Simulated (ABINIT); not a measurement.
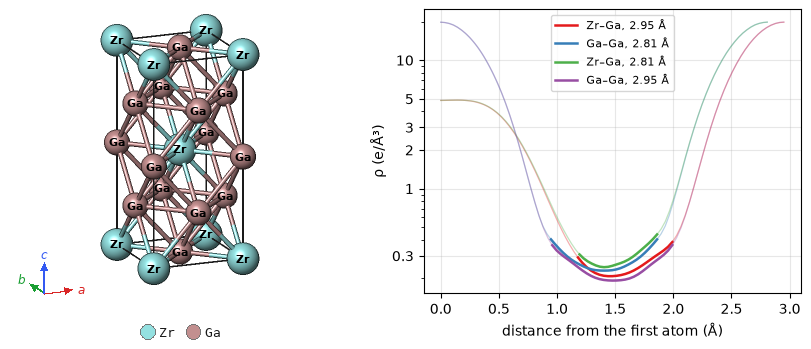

ZrGa$_{3}$. Valence charge density (pseudo) along straight lines between neighbouring atoms. Thin, pale parts lie inside the atomic spheres. The structure is drawn too.

Space group I4/mmm; computed pressure about 2 GPa in this cell.

Method: ABINIT Kohn-Sham DFT of a periodic cell, PBE, JTH PAW PBE v2.0 (ABINIT 10.8.3).

The density is the valence pseudo-density of a PAW calculation; it isn't the true density close to the nuclei.

Q: What can be read from the curves?

A: Zr–Ga (2.95 Å): ρ is about 0.21 e/Å³ halfway.
Ga–Ga (2.81 Å): ρ is about 0.23 e/Å³ halfway.
Zr–Ga (2.81 Å): ρ is about 0.24 e/Å³ halfway.
Ga–Ga (2.95 Å): ρ is about 0.19 e/Å³ halfway.

The PBE single point behind this (4 atoms in its input) took 3.7 min of wall time on one thread of Intel Xeon Platinum 8488C (Sapphire Rapids). Command: `abinit run.abi > log 2>&1`. The host was shared with other jobs, which can slow a run.
